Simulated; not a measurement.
# NaCl (Fm-3m): phonon inputs changed

Aim: a phonon run on NaCl (Fm-3m) at the usual settings, then tests of other inputs against it.

Calculated with an electronic-structure code; DFT PBEsol, scalar-relativistic, plane waves, PAW; PAW set soft_1.

The database entry behind the starting cell differs from later determinations by our own check (an axis about 0.4 % short against later determinations), so it need not match the best structure at ambient conditions.

**1. The starting structure**

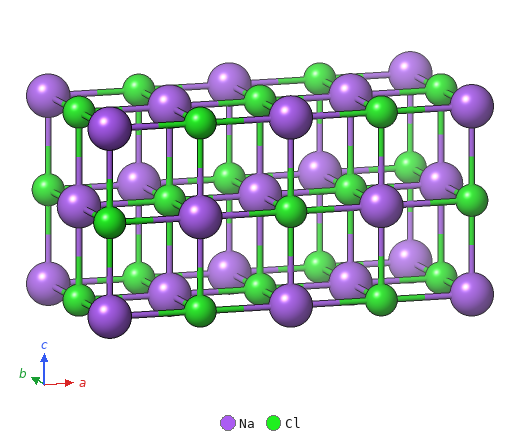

The starting structure, seen slightly off an axis (sodium purple, chlorine green). 2×1×1 cells are drawn. This picture shows the conventional cell, with its axes. Some periodic images of atoms are drawn too.

**2. Linear response at the zone centre**

The cell comes from relaxations at this level that are not shown. The zone centre comes first: it holds the modes that light can see, as far as symmetry allows. The response to a homogeneous field gives the Born charges and the dielectric tensor, and its change with displacement the Raman tensors.

input.yaml

```yaml
crystal:
  lattice:
    - [0.0, 2.8009365265, 2.8009365265]
    - [2.8009365265, 0.0, 2.8009365265]
    - [2.8009365265, 2.8009365265, 0.0]
  atoms:
    - { symbol: Na, position: [0.0, 0.0, 0.0] }
    - { symbol: Cl, position: [0.5, 0.5, 0.5] }
kpoints:
  mp_grid: { grid: [8, 8, 8] }
hamiltonian:
  xc: pbesol
  pseudopotentials: { kind: paw, paw: { folder: soft_1 }, xc_functional: pbe }
scf:
  occupations: { method: fixed }
output:
  eigenvalues: true
phonons:
  method: dfpt
  dielectric: true
  rigid_motions: translations
  raman: true
```

On the command line:

```
$ dft run input.yaml --threads 4 --pin off --max-ram 10240MiB --backend cpu --events-out ev --progress --plain --runs-dir out
```

Numbers of over 12 decimals in the logs are rounded to 6 here.

The log of the run:

```text
Engine: dft, aarch64-unknown-linux-gnu
Pseudopotentials: kind: paw
Pseudopotential: Na, paw, valence charge 9, recommended cutoff 420 eV (normal), soft_1/Na.paw
Pseudopotential: Cl, paw, valence charge 7, recommended cutoff 420 eV (normal), soft_1/Cl.paw
Functional definition: PBEsol
  exchange = pbesol_x
  correlation = pbesol_c
Crystal: 2 atoms, lattice volume = 43.948 Å³
Basis set: ecut = 420 eV, 869 PW (Γ), exchange–correlation on 54×54×54 points (8 copies of the dense FFT grid, shifted against one another)
Bands: 12, of which v1, the nominal top of the filled ones, is band 8 counted from 1 (7 counted from 0)
Symmetry: 48 space group operations
k-points: 59 of 512 (irreducible under 8 space group operations, time reversal used)
Non-local potential: Na, projectors of the file, l = 0: 3, l = 1: 2, l = 2: 1
Non-local potential: Cl, projectors of the file, l = 0: 2, l = 1: 2, l = 2: 1
PAW form: soft (Blöchl's): semilocal exchange-correlation on the pseudo side does not see the compensation charge
PAW frozen core: Na, regenerated for the run's functional, and the local potential with it (the file was generated under x = pbe(κ = 0.804, μ = 0.219515), c = pbe(β = 0.066725))
PAW frozen core: Cl, regenerated for the run's functional, and the local potential with it (the file was generated under x = pbe(κ = 0.804, μ = 0.219515), c = pbe(β = 0.066725))
PAW one-centre angular grid: Na, 110 points (default); XC on 64 Gauss nodes
PAW one-centre angular grid: Cl, 110 points (default); XC on 64 Gauss nodes
Initial density: superposition of atomic densities (chi_scale 0.1, normalization cell, long waves kept (reshape's long-wave potential 0.00 eV rms))
Initial wavefunctions: pseudopotential atomic-orbital guess
Functional: x = pbesol(κ = 0.804, μ = 0.123457), c = pbesol(β = 0.046)
SCF iter   1: F=—  HF=-2541.281299 eV  |F-HF|=—  |Δ(HF+E_count)|=         —  Δρ=7.40e-2  dr2=2.01e0  ethr=3.10e-3  ⟨swp⟩=4.7  Hψ=4114  notcnv=0  defer=111
preconditioner: auto → none  [insulator: Δε(μ)=3.858 eV  Ē_g=12.667 eV  n_scr=14 (ndim 8)  ℏωp=15.8 eV  f_vac=0.000  ε∞_Penn≈2.6]
SCF iter   2: F=—  HF=-2540.315338 eV  |F-HF|=—  |Δ(HF+E_count)|=   9.66e-1  Δρ=1.49e-2  dr2=1.15e-1  ethr=3.10e-3  ⟨swp⟩=3.0  Hψ=2066  notcnv=0  defer=69
SCF iter   3: F=—  HF=-2540.287764 eV  |F-HF|=—  |Δ(HF+E_count)|=   2.76e-2  Δρ=5.70e-3  dr2=1.34e-2  ethr=7.20e-4  ⟨swp⟩=3.0  Hψ=1251  notcnv=0  defer=112
SCF iter   4: F=—  HF=-2540.287595 eV  |F-HF|=—  |Δ(HF+E_count)|=   1.70e-4  Δρ=1.30e-3  dr2=1.10e-3  ethr=8.37e-5  ⟨swp⟩=2.9  Hψ=1374  notcnv=0  defer=114
SCF iter   5: F=—  HF=-2540.287742 eV  |F-HF|=—  |Δ(HF+E_count)|=   1.47e-4  Δρ=2.10e-4  dr2=1.57e-5  ethr=6.86e-6  ⟨swp⟩=2.0  Hψ=1066  notcnv=0  defer=114
SCF iter   6: F=—  HF=-2540.287765 eV  |F-HF|=—  |Δ(HF+E_count)|=   2.27e-5  Δρ=3.64e-5  dr2=3.78e-7  ethr=9.83e-8  ⟨swp⟩=2.0  Hψ=1181  notcnv=0  defer=114
SCF iter   7: F=—  HF=-2540.287763 eV  |F-HF|=—  |Δ(HF+E_count)|=   1.54e-6  Δρ=3.28e-6  dr2=2.01e-9  ethr=2.36e-9  ⟨swp⟩=2.8  Hψ=1180  notcnv=0  defer=2
SCF iter   8: F=-2540.287763 eV  HF=-2540.287763 eV  |F-HF|=2.09e-11  |Δ(HF+E_count)|=   2.47e-9  Δρ=3.92e-7  dr2=4.05e-11  ethr=1.00e-12  ⟨swp⟩=9.6  Hψ=5107  notcnv=0
SCF 1 converged in 8 iterations: F = -2540.287763 eV  dr2 = 4.05e-11
  greatest PAW one-centre occupation: 0.999 electrons in one spin orbital (limit 2), on the Na atom at site 0 (counted from 0), in its partial waves of l = 0
DFPT response loops at Γ: preconditioner auto → none (the input reference at scf.mixing.eps_inf says where Resta's filter doesn't serve); β = 0.50; Broyden in place of MSR1
── the response to a field inside a basis, on 8×8×8 k-points: an SCF that follows is theirs, and a resumed run solves both again ──
Bands: 9, of which v1, the nominal top of the filled ones, is band 8 counted from 1 (7 counted from 0)
k-points: 60 of 512 (irreducible under 12 space group operations)
Initial density: handed on by an earlier stage of this run
Initial wavefunctions: pseudopotential atomic-orbital guess (no wavefunctions were taken with the density)
Eigensolver: Dense (60 Hₖ)
SCF iter   1: F=—  HF=-2540.286253 eV  |F-HF|=—  |Δ(HF+E_count)|=         —  Δρ=5.78e-5  dr2=2.15e-7  ethr=1.00e-1
preconditioner: auto → none  [insulator: Δε(μ)=5.164 eV  Ē_g=18.688 eV  n_scr=14 (ndim 8)  ℏωp=21.0 eV  f_vac=0.020  ε∞_Penn≈2.3]
SCF iter   2: F=—  HF=-2540.286253 eV  |F-HF|=—  |Δ(HF+E_count)|=   5.04e-7  Δρ=2.74e-5  dr2=4.66e-8  ethr=1.34e-9
SCF iter   3: F=—  HF=-2540.286254 eV  |F-HF|=—  |Δ(HF+E_count)|=   1.85e-7  Δρ=5.02e-6  dr2=3.31e-9  ethr=2.91e-10
SCF iter   4: F=-2540.286254 eV  HF=-2540.286254 eV  |F-HF|=2.32e-11  |Δ(HF+E_count)|=   3.71e-9  Δρ=4.28e-7  dr2=4.58e-11  ethr=2.07e-11
SCF 1 converged in 4 iterations: F = -2540.286254 eV  dr2 = 4.58e-11
DFPT response loops at Γ: mixed as the last ones told, above
DFPT response loops at Γ: mixed as the last ones told, above
DFPT response loops at Γ: mixed as the last ones told, above
SCF converged after 8 iterations
Free energy (F): -2540.287763 eV
Harris-Foulkes:  -2540.287763 eV  (|F-HF|=2.09e-11)
Internal energy: -2540.287763 eV  (E = F + TS)
E sigma→0 (E₀):  -2540.287763 eV
Fermi energy:    1.143318 eV
--- Per-component energies (eV) ---
  E_band       = -232.405102
  E_kinetic    = 266.725948
  E_local      = -1668.073785  (includes V_loc(G=0)·N_el)
  E_nonlocal   = 310.396881
  E_hartree    = 561.723394
  E_xc         = -143.494831
  E_vxc        = -164.047269  (∫ρ·V_xc dr)
  E_paw        = -925.173412  (= ΣΔE_a)
  E_vpaw       = -100.853687  (= ΣTr[D̂ρ^β])
  E_aug_tail   = 0.000128  (compensation charges beyond the density's cutoff)
  E_ewald      = -942.525211
  E_core_change = 0.133126  (= ΣΔE_core)
  E_smearing   = -0.000000  (= −TS)
  E_closure    = -0.000000  (closes the sum)
  Σ components = -2540.287763   (vs F -2540.287763, Δ=0.00e0)
--- Band table (eV; the first three rows and the last of 59) ---
  k-point 0: bands = [... 4 lower, -11.5444, 1.1433, 1.1433, 1.1433, 6.1560, 12.0580, 12.0580, 12.0580]
  k-point 1: bands = [... 4 lower, -11.4938, 0.7508, 1.0999, 1.0999, 6.6678, 11.5202, 12.2542, 12.2542]
  k-point 2: bands = [... 4 lower, -11.3681, -0.0172, 0.9986, 0.9986, 7.6419, 11.0014, 12.3623, 12.3623]
  k-point 58: bands = [... 4 lower, -11.1120, -0.1154, -0.1154, 0.3475, 9.9397, 10.6872, 10.6872, 12.4174]
--- Phonons (Γ-DFPT): 2 representative perturbations + reference, on 59 of 512 k-points (Σ response iterations 6) ---
  k mesh reduced under 8 symmetry operations, with k and −k counted as one. Each operation leaves every solved perturbation unchanged. A smaller set is not considered because the run solves the response to a homogeneous field
  ASR residual: 6.162e-4 → 0.000e0 eV/Å²; symmetrization residual: 5.651e-6 eV/Å²
  ASR residual per site (eV/Å²): 1.98e-6 6.16e-4
  Γ frequencies (cm⁻¹): 0.00 0.00 0.00 166.29 166.29 166.29
  ε∞ (high-frequency dielectric tensor):
        2.564667    -0.000000    -0.000000
        0.000000     2.564667    -0.000000
        0.000000     0.000000     2.564667
  ε⁰ (static dielectric tensor: ions relaxed, cell fixed):
        6.024378     0.000000    -0.000000
        0.000000     6.024378    -0.000000
       -0.000000    -0.000000     6.024378
  ε⁰ − ε∞ (ionic part):
        3.459710     0.000000    -0.000000
        0.000000     3.459710    -0.000000
       -0.000000    -0.000000     3.459710
  softest optical mode at Γ: 166.29 cm⁻¹; the repairs (sum rule, projections) moved no ω² at Γ by more than (2.26 cm⁻¹)²
  Born effective charges Z* (e; rows j = field, columns β = displacement):
    site 0:
         1.09162    0.00000   -0.00000
         0.00000    1.09162    0.00000
         0.00000   -0.00000    1.09162
    site 1:
        -1.09162   -0.00000    0.00000
         0.00000   -1.09162   -0.00000
         0.00000    0.00000   -1.09162
  Z* charge neutrality: 6.675e-6 e pre-enforcement
  k-mesh period / interband length: 31.7 Å / 1.31 Å = 24.16 at k = (0.0000, 0.0000, 0.0000), direct gap 5.013 eV — 14 or more, which is no proof of convergence
  Raman tensors (in the event stream and the table raman_tensors.tsv): an entry may err by 2.6e-4 Å², one of the second-order susceptibility by 1.9e-20 pm/V (basis, points and sum rule); their sum over the sites missed zero by 2.012e-21 Å² ahead of its enforcement
  optical modes at Γ without the LO–TO term, one row a degenerate level:
      ω (cm⁻¹)  modes    IR ((D/Å)²/amu)  static Raman (Å⁴/amu)  depolarisation
        166.29      3             5.9140                 0.0000               —
  optical modes at Γ + LO–TO along q̂ = [1.0000, 0.0000, 0.0000]:
      ω (cm⁻¹)  modes    IR ((D/Å)²/amu)  static Raman (Å⁴/amu)  depolarisation
        166.29      2             3.9427                 0.0000               —
        254.87      1             1.9713                 0.0000               —
  optical modes at Γ + LO–TO along q̂ = [0.0000, 1.0000, 0.0000]:
      ω (cm⁻¹)  modes    IR ((D/Å)²/amu)  static Raman (Å⁴/amu)  depolarisation
        166.29      2             3.9427                 0.0000               —
        254.87      1             1.9713                 0.0000               —
  optical modes at Γ + LO–TO along q̂ = [0.0000, 0.0000, 1.0000]:
      ω (cm⁻¹)  modes    IR ((D/Å)²/amu)  static Raman (Å⁴/amu)  depolarisation
        166.29      2             3.9427                 0.0000               —
        254.87      1             1.9713                 0.0000               —
```

It took 30 s on 4 threads of Arm Neoverse V2, shared host; peak memory 0.6 GiB; 2 min of CPU time.

In the SCF lines HF is the Harris–Foulkes energy and dr2 the Hartree energy of the density residual, in eV; the loop may stop once dr2 is under the threshold and the program's other checks hold. Hψ counts applications of the Hamiltonian.

Numbers from this step:

- gap on the k-mesh: 5.013 eV
- volume per atom: 21.97 Å³
- sum-rule residual before enforcement: 6.16e-4 eV/Å²
- miss of the charge sum rule: 6.68e-6 e
- point group: m-3m
- highest optical mode at the zone centre (no LO-TO term): 166.3 cm⁻¹
- lowest optical zone-centre mode: 166.3 cm⁻¹
- mean high-frequency dielectric constant: 2.565
- largest Born charge (third of the trace): 1.092 e
- mean static dielectric constant: 6.024
- top of the zone-centre spectrum with the field: 254.9 cm⁻¹

Without the LO-TO term. Patterns of degenerate modes are one choice out of their space. Modes at Γ, with each element's share of the kinetic energy:

| mode | frequency (cm⁻¹) | symmetry | Na % | Cl % |
| --- | --- | --- | --- | --- |
| 1 | 0.0 | acoustic | 39 | 61 |
| 2 | 0.0 | acoustic | 39 | 61 |
| 3 | 0.0 | acoustic | 39 | 61 |
| 4 | 166.3 | T1u | 61 | 39 |
| 5 | 166.3 | T1u | 61 | 39 |
| 6 | 166.3 | T1u | 61 | 39 |

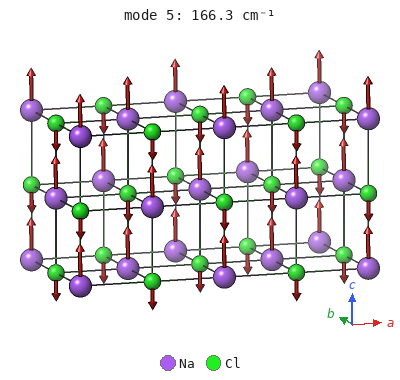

Displacement patterns of mode 5 at Γ; arrows are exaggerated. 2×1×1 conventional cells are drawn. Some periodic images of atoms are drawn too.

Before it was imposed, the acoustic sum rule was missed by 6.2e-4 eV/Å² and the charge sum rule by 6.7e-6 e. Small misses are needed for a sound result but don't prove that mesh and cutoff are converged. The lowest optical mode is real, 166 cm⁻¹.

**3. Phonons on a q mesh**

Stability and thermal properties need the whole zone. Linear response on a 4×4×4 q mesh gives force constants as far as a supercell of that size would, and the tensors from the zone-centre run are typed in so that the long-range dipole term is interpolated apart.

input.yaml, the sections that differ from step 2:

```yaml
phonons:
  method: dfpt
  qmesh: [4, 4, 4]
  temperatures: { t_max: 1000, t_step: 50 }
  qpath:
    path:
      - [[0.0, 0.0, 0.0], [0.5, 0.0, 0.5], [0.625, 0.25, 0.625]]
      - [[0.375, 0.375, 0.75], [0.0, 0.0, 0.0], [0.5, 0.5, 0.5], [0.5, 0.25, 0.75], [0.5, 0.0, 0.5]]
    npoints: 10
  non_analytic_term:
    high_frequency_dielectric_tensor: [[2.5647, 0.0, 0.0], [0.0, 2.5647, 0.0], [0.0, 0.0, 2.5647]]
    born_effective_charges:
      - { species: Na, tensor: [[1.0916, 0.0, 0.0], [0.0, 1.0916, 0.0], [0.0, 0.0, 1.0916]] }
      - { species: Cl, tensor: [[-1.0916, 0.0, 0.0], [0.0, -1.0916, 0.0], [0.0, 0.0, -1.0916]] }
    source: "zone-centre run at this cell"
# crystal, kpoints, hamiltonian, scf, output: as in step 2
```

The log of the run:

```text
[...]
Crystal: 2 atoms, lattice volume = 43.948 Å³
Basis set: ecut = 420 eV, 869 PW (Γ), exchange–correlation on 54×54×54 points (8 copies of the dense FFT grid, shifted against one another)
Bands: 12, of which v1, the nominal top of the filled ones, is band 8 counted from 1 (7 counted from 0)
Symmetry: 48 space group operations
k-points: 29 of 512
[...]
SCF iter   1: F=—  HF=-2541.281303 eV  |F-HF|=—  |Δ(HF+E_count)|=         —  Δρ=7.39e-2  dr2=2.01e0  ethr=3.10e-3  ⟨swp⟩=4.6  Hψ=2019  notcnv=0  defer=54
[...]
SCF iter   9: F=-2540.287763 eV  HF=-2540.287763 eV  |F-HF|=4.55e-13  |Δ(HF+E_count)|=  6.37e-12  Δρ=6.11e-8  dr2=1.01e-12  ethr=1.00e-12  ⟨swp⟩=8.1  Hψ=2179  notcnv=0
SCF 1 converged in 9 iterations: F = -2540.287763 eV  dr2 = 1.01e-12
[...]
NSCF: frozen V_eff on 29 k-points
[...]
DFPT response loops at q = (0, 0, 0) (fractional): preconditioner auto → none (the input reference at scf.mixing.eps_inf says where Resta's filter doesn't serve); β = 0.50; Broyden in place of MSR1
[...]
SCF converged after 9 iterations
Free energy (F): -2540.287763 eV
[...]
Internal energy: -2540.287763 eV  (E = F + TS)
E sigma→0 (E₀):  -2540.287763 eV
Fermi energy:    1.143322 eV
[...]
--- Band table (eV; the first three rows and the last of 29) ---
  k-point 0: bands = [... 4 lower, -11.5444, 1.1433, 1.1433, 1.1433, 6.1560, 12.0580, 12.0580, 12.0580]
  k-point 1: bands = [... 4 lower, -11.4938, 0.7508, 1.0999, 1.0999, 6.6678, 11.5202, 12.2542, 12.2542]
  k-point 2: bands = [... 4 lower, -11.3681, -0.0172, 0.9986, 0.9986, 7.6419, 11.0014, 12.3623, 12.3623]
  k-point 28: bands = [... 4 lower, -11.1120, -0.1154, -0.1154, 0.3475, 9.9397, 10.6872, 10.6872, 12.4174]
--- Phonons (Γ-DFPT): 2 representative perturbations + reference (Σ response iterations 6) ---
  ASR residual: 8.627e-5 → 0.000e0 eV/Å²; symmetrization residual: 6.270e-6 eV/Å²
  ASR residual per site (eV/Å²): 6.10e-5 8.63e-5
  Γ frequencies (cm⁻¹): 0.00 0.00 0.00 166.29 166.29 166.29
--- Phonons (arbitrary-q DFPT): 8 irreducible q on the 4×4×4 mesh ---
  q = [0.0000, 0.0000, 0.0000] (star 1, of the zone-centre solve; hermiticity 8.84e-6, symmetrization 4.90e-12): -0.00 0.00 0.00 166.29 166.29 166.29
  q = [0.0000, 0.0000, 0.2500] (star 8, 2 solved perturbations on 288 of 512 k-point pairs; hermiticity 2.92e-6, symmetrization 6.68e-13): 70.68 70.68 107.01 157.51 157.51 242.81
[...]
q = [0.0000, 0.2500, 0.2500] (star 6, 4 solved perturbations in 528 linear systems a pass and spin channel, the states on 164 of 512 k-point pairs; hermiticity 4.04e-6, symmetrization 4.61e-13): 60.01 60.01 132.17 170.52 170.52 204.43
[...]
sum rule: each row above includes the acoustic sum rule's correction from the zone centre's row sums; it moved no ω² by more than (0.85 cm⁻¹)²
  mesh force constants: q→R imaginary residual 3.81e-18; ASR residual 8.627e-5 → 0.000e0 eV/Å²; symmetrization residual 1.776e-15 eV/Å²
  interpolated dispersion: 63 rows × 6 modes
  density of states and harmonic sums: on the 20×20×20 q-mesh, interpolated from the force constants of a 4×4×4 supercell (with the dipole–dipole term of supplied tensors)
  largest difference from the sums on the solved wave vectors: F 1.24e-2 eV, S 1.64e-5 and C_V 4.00e-6 eV/K
  zero-point energy: 0.052923 eV/cell   skipped modes (ω ≤ 0): 3   left out of the sums: 6.25e-5 of the cell's modes: C_V's classical limit lies that fraction below 3 k_B per atom; for a crystal, a wire or a layer, F and S can be off by more, and a phonons.interpolated_qmesh denser along its periods is the remedy for the sampling
```

It took 47 s on 4 threads; peak memory 0.84 GiB.

Numbers from this step:

```yaml
sum_rule_residual_before_enforcement: 8.63e-5 eV/Å²
lowest_frequency_on_the_path: 0 cm⁻¹
highest_frequency_on_the_path_or_at_a_solved_wavevector: 254.9 cm⁻¹
mean_frequency: 142.3 cm⁻¹
debye_temperature_second_moment: 276 K
logarithmic_mean_frequency: 135 cm⁻¹
lowest_mode_on_the_q_mesh_acoustic_modes_at_gamma_apart: 60.01 cm⁻¹
zero_point_energy_per_atom: 26.46 meV
heat_capacity_at_300_k: 23.92 J/(mol atoms K)
vibrational_entropy_at_300_k: 36.31 J/(mol atoms K)
```

Frequencies (cm⁻¹) solved at each irreducible wavevector; negative means imaginary. Frequencies by wavevector, by row:

| q in reciprocal lattice units | star | mode 1 | mode 2 | mode 3 | mode 4 | mode 5 | mode 6 |
| --- | --- | --- | --- | --- | --- | --- | --- |
| 0 0 0 | 1 | 0 | 0 | 0 | 166.3 | 166.3 | 166.3 |
| 0 0 0.25 | 8 | 70.7 | 70.7 | 107 | 157.5 | 157.5 | 242.8 |
| 0 0 -0.5 | 4 | 115.1 | 115.1 | 136.6 | 136.6 | 171.3 | 216.2 |
| 0 0.25 0.25 | 6 | 60 | 60 | 132.2 | 170.5 | 170.5 | 204.4 |
| 0 0.25 -0.5 | 24 | 93.6 | 120.7 | 135 | 160.6 | 173 | 189.6 |
| 0 0.25 -0.25 | 12 | 93.8 | 114.8 | 136.5 | 149.9 | 175.4 | 201.7 |
| 0 -0.5 -0.5 | 3 | 81.2 | 81.2 | 135.8 | 174.7 | 174.7 | 185.4 |
| 0.25 -0.5 -0.25 | 6 | 114.5 | 114.5 | 135 | 155.3 | 180.1 | 180.1 |

Symmetry leaves 8 wavevectors to solve. The lowest mode among them, the acoustic zeros apart, lies at q = (0, 0.25, 0.25) and is real, 60.0 cm⁻¹.

**4. Test: Raman by displacements**

The change under test: Raman by displacements. Against the base run the input also has its own field response in place of the typed tensors and a cap on SCF iterations.

This step: DFT PBEsol, scalar-relativistic, plane waves, PAW.

input.yaml, the sections that differ from step 3:

```yaml
scf:
  occupations: { method: fixed }
  max_iter: 80
phonons:
  method: fd
  dielectric: true
  rigid_motions: translations
  supercell: [1, 1, 1]
  raman: true
# crystal, kpoints, hamiltonian, output: as in step 3
```

The log of the run:

```text
Error: invalid value for `phonons.raman`: set with method: fd — Raman tensors are formed of the response to a field inside a basis, which finite displacements do not solve; remove raman or use method: dfpt
```

Wall time 0.02 s (4 threads); peak memory 0.033 GiB.

The program refused the input before any cycle.

The program's message: “Error: invalid value for `phonons.raman`: set with method: fd — Raman tensors are formed of the response to a field inside a basis, which finite displacements do not solve; remove raman or use method: …”

The fault put into the input: Raman tensors asked of finite displacements.

[end of part 1 of 2]

[Logs are printed without paths, hosts, clocks, repeated set-up lines and the standing remarks that a program may print on its own settings, such as how far it seeks lower states.]

[Hosts, paths, dates, database ids (printed as entryN), source tags and the programs' standing remarks are cut or masked in the printed files.]
